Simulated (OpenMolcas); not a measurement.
# Tc³⁺ among point charges: CASSCF and CASPT2 levels and susceptibility

Aim: the splitting of the states of Tc³⁺ in the field of 6 point charges, its lowest levels with spin-orbit coupling and its magnetic susceptibility.

The numbers are computed with OpenMolcas 26.06 (state-averaged CASSCF and CASPT2, spin-orbit coupling by RASSI with atomic mean-field integrals), except any that are marked as measured or tabulated.

**1. The atom as given**

```
Species                           : Tc³⁺ (technetium, Z = 43, 40 electrons)
Basis                             : ANO-RCC-VDZP [6s5p3d1f], 43 functions
Scalar Hamiltonian                : DKH2, point nucleus
Inactive shells                   : 1s 2s 2p 3s 3p 3d 4s 4p
Active space                      : 4 electrons in 5 orbitals (4d)
Some configurations of this space : 4d4
Orbitals                          : optimised for each spin and parity, averaged over all roots
```

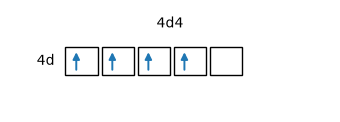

Outer shells as boxes.

The ion sits among 6 point charges of -1.1 e arranged as an octahedron (Oh), 1.99 Å from the ion.

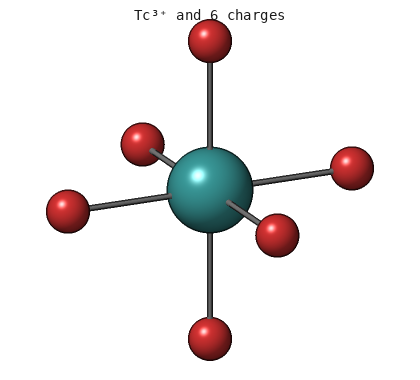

The ion and the point charges (red).

Each step is its own input file, run in one work folder so that later steps find the files of earlier ones. Labels, J, g values, rates, χT and fits are worked out afterwards by a script from the matrices that RASSI stores. The input lists half of the charges; inversion (Group=XYZ) makes the rest.

**2. One- and two-electron integrals**

a.inp

```
&GATEWAY
Coord
1

Tc 0.0 0.0 0.0
Basis=ANO-RCC-VDZP
Group=XYZ
NoMove
AngMom=0.0 0.0 0.0
AMFI
XField
3 Angstrom 0
1.990000 0.000000 0.000000 -1.100000
0.000000 1.990000 0.000000 -1.100000
0.000000 0.000000 1.990000 -1.100000
&SEWARD
```

The run is started by

```console
$ OMP_NUM_THREADS=1 MOLCAS_MEM=1689 MOLCAS_PROJECT=a pymolcas a.inp > a.log
```

Log:

```text
Basis set label: TC.ANO-RCC...6S5P3D1F.

      Electronic valence basis set:
      ------------------
      Associated Effective Charge  43.000000 au
      Associated Actual Charge     43.000000 au
      Nuclear Model: Point charge

      Shell  nPrim  nBasis  Cartesian Spherical Contaminant
         s      21       6        X
         p      18       5        X
         d      13       3                 X
         f       6       1                 X
                  Relativistic Douglas-Kroll-Hess integrals:
                    - DKH order of Hamiltonian: 2
                    - DKH order of Properties : 0
                  Atomic mean-field integrals
```

**3. Reference wave functions, quintets of even parity, 5 roots**

a.inp

```
&RASSCF
FileOrb=start.orb
Symmetry=1
Spin=5
nActEl=4 0 0
Inactive=9 9
Ras2=5 0
CIRoot=5 5 1
SDav=5
CIMx=300
Iter=120 100
PrWF=0.3
OrbListing=Nothing
MaxOrb=0
>>> COPY $Project.JobIph JOB001
```

start.orb holds the contracted functions of the basis, ordered by shell, or the orbitals of the step before.

Log, cut to the lines that bear on the results:

```text
[...]
      Number of active orbitals                  5
[...]
      Spin quantum number                      2.0
[...]
      Active orbitals                            5   0
[...]
      Number of CSFs                             5
      Number of root(s) required                 5
[...]
      Convergence after  7 iterations
[...]
      Natural orbitals and occupation numbers for root  1
      sym 1:   1.000000   1.000000   0.000000   1.000000   1.000000
      Natural orbitals and occupation numbers for root  2
      sym 1:   1.000000   0.000000   1.000000   1.000000   1.000000
      Natural orbitals and occupation numbers for root  3
      sym 1:   1.000000   1.000000   1.000000   1.000000  -0.000000
::    RASSCF root number  1 Total energy:  -4285.97935123
::    RASSCF root number  2 Total energy:  -4285.97935123
::    RASSCF root number  3 Total energy:  -4285.95013190
::    RASSCF root number  4 Total energy:  -4285.95013190
::    RASSCF root number  5 Total energy:  -4285.95013190
```

**4. Reference wave functions, triplets of even parity, 45 roots**

a.inp

```
&RASSCF
FileOrb=start.orb
Symmetry=1
Spin=3
nActEl=4 0 0
Inactive=9 9
Ras2=5 0
CIRoot=45 45 1
SDav=45
CIMx=300
Iter=120 100
PrWF=0.3
OrbListing=Nothing
MaxOrb=0
>>> COPY $Project.JobIph JOB002
```

The run is started by

```console
$ OMP_NUM_THREADS=1 MOLCAS_MEM=1689 MOLCAS_PROJECT=a pymolcas a.inp > a.log
```

Log, cut to the lines that bear on the results:

```text
[...]
      Number of active orbitals                  5
[...]
      Spin quantum number                      1.0
[...]
      Active orbitals                            5   0
[...]
      Number of CSFs                            45
      Number of root(s) required                45
[...]
      Convergence after  6 iterations
[...]
      Natural orbitals and occupation numbers for root  1
      sym 1:   1.852365   0.036415   0.111293   1.000104   0.999823
      Natural orbitals and occupation numbers for root  2
      sym 1:   1.015868   0.093854   0.038001   1.872297   0.979980
      Natural orbitals and occupation numbers for root  3
      sym 1:   0.093842   1.015831   0.038017   0.980020   1.872290
::    RASSCF root number  1 Total energy:  -4285.92005943
::    RASSCF root number  2 Total energy:  -4285.92005943
::    RASSCF root number  3 Total energy:  -4285.92005943
[...]
::    RASSCF root number 27 Total energy:  -4285.84364992
::    RASSCF root number 28 Total energy:  -4285.84024043
::    RASSCF root number 29 Total energy:  -4285.84024043
::    RASSCF root number 30 Total energy:  -4285.83896204
```

**5. CASSCF: singlets of even parity, 50 roots**

a.inp

```
&RASSCF
FileOrb=start.orb
Symmetry=1
Spin=1
nActEl=4 0 0
Inactive=9 9
Ras2=5 0
CIRoot=50 50 1
SDav=50
CIMx=300
Iter=120 100
PrWF=0.3
OrbListing=Nothing
MaxOrb=0
>>> COPY $Project.JobIph JOB003
```

Log, cut to the lines that bear on the results:

```text
[...]
      Number of active orbitals                  5
[...]
      Spin quantum number                      0.0
[...]
      Active orbitals                            5   0
[...]
      Number of CSFs                            50
      Number of root(s) required                50
[...]
      Convergence after  6 iterations
[...]
      Natural orbitals and occupation numbers for root  1
      sym 1:   1.194833   0.819468   0.049645   1.826256   0.109799
      Natural orbitals and occupation numbers for root  2
      sym 1:   1.466379   1.698414   0.092967   0.670086   0.072154
      Natural orbitals and occupation numbers for root  3
      sym 1:   1.771715   1.327738   0.100263   0.733572   0.066713
::    RASSCF root number  1 Total energy:  -4285.87985439
::    RASSCF root number  2 Total energy:  -4285.87985439
::    RASSCF root number  3 Total energy:  -4285.87985439
[...]
::    RASSCF root number 27 Total energy:  -4285.79799964
::    RASSCF root number 28 Total energy:  -4285.78617398
::    RASSCF root number 29 Total energy:  -4285.78617398
::    RASSCF root number 30 Total energy:  -4285.78617398
```

**6. RASSI: spin-orbit coupling between the states**

a.inp

```
&RASSI
NrOfJobIphs=3 5 45 50
1 2 3 4 5
1 2 3 4 5 6 7 8 9 10 11 12 13 14 15 16 17 18 19 20 21 22 23 24 25 26 27
28 29 30 31 32 33 34 35 36 37 38 39 40 41 42 43 44 45
1 2 3 4 5 6 7 8 9 10 11 12 13 14 15 16 17 18 19 20 21 22 23 24 25 26 27
28 29 30 31 32 33 34 35 36 37 38 39 40 41 42 43 44 45 46 47 48 49 50
IphNames
JOB001
JOB002
JOB003
EJob
SpinOrbit
DIPRint=1.0
SOCoupling=1000.0
Subsets=2
Property=9
'ANGMOM' 1 'ANGMOM' 2 'ANGMOM' 3 'MLTPL  1' 1 'MLTPL  1' 2 'MLTPL  1' 3
'AMFI' 1 'AMFI' 2 'AMFI' 3
SOProperty=3
'ANGMOM' 1 'ANGMOM' 2 'ANGMOM' 3
```

Log:

```text
SPIN-FREE ENERGIES:
  (Shifted by EMIN (a.u.) =      -4285.9793512338)

 SF State       Relative EMIN(au)   Rel lowest level(eV)    D:o, cm**(-1)      L_eff

     1             0.0000000000        0.0000000000              0.0000         2.0
     2             0.0000000000        0.0000000000              0.0000         2.0
     3             0.0292193331        0.7950985586           6412.9024         2.0
     4             0.0292193331        0.7950985586           6412.9024         2.0
     5             0.0292193331        0.7950985586           6412.9024         2.0
     6             0.0592917993        1.6134120511          13013.0458         4.1
     7             0.0592917993        1.6134120511          13013.0458         4.1
     8             0.0592917993        1.6134120511          13013.0458         4.1
     9             0.0810815486        2.2063413354          17795.3430         4.9
    10             0.0810815486        2.2063413354          17795.3430         4.9
    11             0.0844779781        2.2987628905          18540.7731         3.7
    12             0.0844779781        2.2987628905          18540.7731         3.7
    13             0.0844779781        2.2987628905          18540.7731         3.7
    14             0.0868825527        2.3641946992          19068.5162         4.0
    15             0.0868825527        2.3641946992          19068.5162         4.0
    16             0.0868825527        2.3641946992          19068.5162         4.0
    17             0.0937840940        2.5519952060          20583.2295         3.0
    18             0.0966049386        2.6287542980          21202.3333         4.0
    51             0.0994968443        2.7074470612          21837.0332         4.9
    52             0.0994968443        2.7074470612          21837.0332         4.9
    53             0.0994968443        2.7074470612          21837.0332         4.9
    54             0.1023221508        2.7843275667          22457.1163         5.5
    55             0.1023221508        2.7843275667          22457.1163         5.5
    19             0.1088741948        2.9626177658          23895.1238         3.7
    20             0.1088741948        2.9626177658          23895.1238         3.7
    21             0.1094060437        2.9770901116          24011.8511         4.6
    22             0.1094060437        2.9770901116          24011.8511         4.6
    23             0.1094060437        2.9770901116          24011.8511         4.6
    24             0.1143211233        3.1108362410          25090.5864         4.2
    25             0.1143211233        3.1108362410          25090.5864         4.2
    26             0.1143211233        3.1108362410          25090.5864         4.2
    56             0.1186746748        3.2293024142          26046.0805         4.3
    29             0.1194939935        3.2515972113          26225.9002         3.4
    27             0.1194939935        3.2515972113          26225.9002         3.4
    28             0.1194939935        3.2515972113          26225.9002         3.4
    57             0.1208641391        3.2888807722          26526.6124         5.9
    58             0.1221457373        3.3237548350          26807.8907         5.2
    59             0.1221457373        3.3237548350          26807.8907         5.2
    60             0.1221457373        3.3237548350          26807.8907         5.2
    61             0.1278039056        3.4777214394          28049.7151         5.1
Eigenvalues of complex Hamiltonian:
   -----------------------------------
  (Shifted by EMIN (a.u.) =      -4285.9793512338)

 SO State       Relative EMIN(au)   Rel lowest level(eV)    D:o, cm**(-1)     J-value

     1            -0.0024602510        0.0000000000              0.0000         1.9
     2            -0.0018204850        0.0174089184            140.4124         1.5
     3            -0.0018204850        0.0174089184            140.4124         2.2
     4            -0.0018204850        0.0174089184            140.4124         2.2
     5            -0.0012118311        0.0339712363            273.9965         2.1
     6            -0.0012118311        0.0339712363            273.9965         2.3
     7            -0.0008176447        0.0446975948            360.5104         2.3
     8            -0.0008176447        0.0446975948            360.5104         2.3
     9            -0.0008176447        0.0446975948            360.5104         2.2
    10            -0.0004068626        0.0558755445            450.6667         2.4
    11             0.0265019643        0.7881020271           6356.4715         1.7
    12             0.0265019643        0.7881020271           6356.4715         2.0
    13             0.0265019643        0.7881020271           6356.4715         2.0
    14             0.0267281160        0.7942559281           6406.1061         2.1
    15             0.0267281160        0.7942559281           6406.1061         2.1
    16             0.0267281160        0.7942559281           6406.1061         2.1
    17             0.0270231444        0.8022840609           6470.8573         2.4
    18             0.0297653442        0.8769031173           7072.7006         2.4
    19             0.0297653442        0.8769031173           7072.7006         2.9
    20             0.0297653442        0.8769031173           7072.7006         2.9
    21             0.0298816466        0.8800678660           7098.2260         2.6
    22             0.0298816466        0.8800678660           7098.2260         3.0
    23             0.0316373089        0.9278418729           7483.5494         2.9
    24             0.0316373089        0.9278418729           7483.5494         3.3
    25             0.0316373089        0.9278418729           7483.5494         2.9
    26             0.0548273999        1.5588763967          12573.1861         3.3
    27             0.0574841633        1.6311706102          13156.2782         3.5
    28             0.0574841633        1.6311706102          13156.2782         3.4
    29             0.0574841633        1.6311706102          13156.2782         3.4
    30             0.0589108921        1.6699938799          13469.4090         3.1
    31             0.0589108921        1.6699938799          13469.4090         3.1
    32             0.0589108921        1.6699938799          13469.4090         3.6
    33             0.0593796826        1.6827503194          13572.2966         3.5
    34             0.0593796826        1.6827503194          13572.2966         2.8
    35             0.0792960745        2.2247029522          17943.4394         3.5
    36             0.0794612538        2.2291977090          17979.6921         3.7
    37             0.0794612538        2.2291977089          17979.6921         4.5
    38             0.0794612538        2.2291977090          17979.6921         3.7
    39             0.0799123908        2.2414737727          18078.7052         4.3
    40             0.0799123908        2.2414737727          18078.7052         4.3
    41             0.0799123908        2.2414737727          18078.7052         3.3
Weights of the five most important spin-orbit-free states for each spin-orbit state.

 SO State  Total energy (au)           Spin-free states, spin, and weights
 -------------------------------------------------------------------------------------------------------
    1        -0.002460       1 2.0  0.4702    2 2.0  0.4702    4 2.0  0.0136    5 2.0  0.0136    3 2.0  0.0136
    2        -0.001820       2 2.0  0.9589    5 2.0  0.0240    7 1.0  0.0035    8 1.0  0.0035    3 2.0  0.0023
    3        -0.001820       1 2.0  0.7225    2 2.0  0.2364    4 2.0  0.0191    3 2.0  0.0072    6 1.0  0.0035
    4        -0.001820       1 2.0  0.7158    2 2.0  0.2431    3 2.0  0.0191    4 2.0  0.0072    6 1.0  0.0035
    5        -0.001212       1 2.0  0.4885    2 2.0  0.4885    3 2.0  0.0078    4 2.0  0.0078    8 1.0  0.0020
    6        -0.001212       2 2.0  0.4885    1 2.0  0.4885    5 2.0  0.0104    4 2.0  0.0026    6 1.0  0.0026
    7        -0.000818       2 2.0  0.7403    1 2.0  0.2458    5 2.0  0.0041    4 2.0  0.0037    6 1.0  0.0010
    8        -0.000818       2 2.0  0.7384    1 2.0  0.2477    5 2.0  0.0041    3 2.0  0.0037    6 1.0  0.0010
    9        -0.000818       1 2.0  0.9857    4 2.0  0.0041    3 2.0  0.0041    8 1.0  0.0010    7 1.0  0.0010
   10        -0.000407       2 2.0  0.4983    1 2.0  0.4983   40 1.0  0.0004   39 1.0  0.0004   38 1.0  0.0004
   11         0.026502       5 2.0  0.6079    4 2.0  0.1904    3 2.0  0.1904    1 2.0  0.0043   12 1.0  0.0013
   12         0.026502       3 2.0  0.4002    4 2.0  0.3981    5 2.0  0.1904    2 2.0  0.0032   13 1.0  0.0013
```

These steps: 19 s of run time, 1 thread of Arm Neoverse V2, shared host.

Spin-free states, with their symmetry labels:

```
state  degeneracy  E (cm-1)  free-ion L (%)
   5E           2         0         D (100)
  5T2           3      6413         D (100)
  3T1           3     13013          H (53)
   3E           2     17795          H (94)
  3T1           3     18541          H (44)
  3T2           3     19069          F (48)
  3A2           1     20583         F (100)
  3A1           1     21202         G (100)
  1T2           3     21837          G (49)
   1E           2     22457          I (80)
   3E           2     23895          G (77)
  3T1           3     24012          H (68)
  3T2           3     25091          H (47)
  1A1           1     26046          G (42)
  3T1           3     26226          G (45)
  1A2           1     26527          I (97)
  1T2           3     26808          I (60)
  1T1           3     28050          I (51)
  3T2           3     29783          G (73)
   3E           2     30531          D (79)
  3T1           3     30812          F (38)
   1E           2     31553          G (57)
  3T2           3     32097          D (90)
  1T2           3     32752          I (88)
```

With spin-orbit coupling:

```
E (cm-1)  Degeneracy  Label  2S+1
     0.0           1     A1     5
   140.4           3     T1     5
   274.0           2      E     5
   360.5           3     T2     5
   450.7           1     A2     5
    6356           3     T2     5
    6406           3     T1     5
    6471           1     A1     5
    7073           3     T1     5
    7098           2      E     5
    7484           3     T2     5
   12573           1     A1     3
   13156           3     T1     3
   13469           3     T2     3
   13572           2      E     3
   17943           1     A1     3
   17980           3     T2     3
   18079           3     T1     3
   18420           3     T1     3
   18793           2      E     3
   19246           3     T2     3
   19383           3     T1     3
   19770           2      E     3
   19879           3     T2     3
```

The table of states holds 24 of 43 computed; the rest, higher up, is left out.

Powder χT (cm³ K/mol): 0.04 at 2 K, 0.10 at 5 K, 0.21 at 10 K, 0.42 at 20 K, 1.01 at 50 K, 1.67 at 100 K, 1.99 at 150 K, 2.17 at 200 K, 2.28 at 250 K, 2.35 at 300 K.

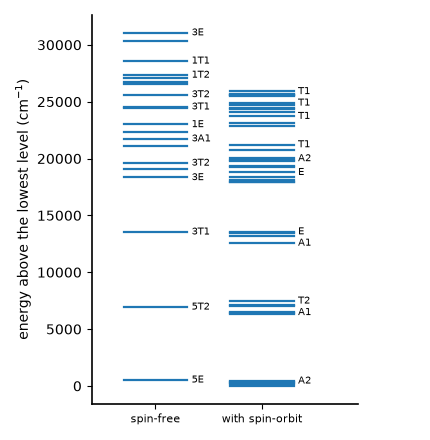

The states in the field without (left) and with (right) spin-orbit coupling.

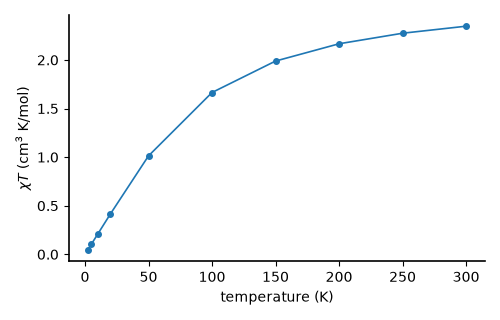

χT against temperature.

Orbitals of the lowest block (energies include the constant potential of the surroundings):

```
shell     space  energy (hartree)  mean occupation  ⟨r²⟩ (bohr²)
   1s  inactive         -776.7139            2.000       0.00155
   2s  inactive         -113.1554            2.000        0.0262
   2p  inactive         -101.0228            6.000        0.0207
   3s  inactive          -20.4313            2.000         0.195
   3p  inactive          -16.3300            6.000         0.199
   3d  inactive           -9.6735           10.000         0.189
   4s  inactive           -2.6587            2.000          1.27
   4p  inactive           -1.4150            6.000          1.54
   4d      RAS2                              4.000          2.71
```

[end of part 1 of 2]
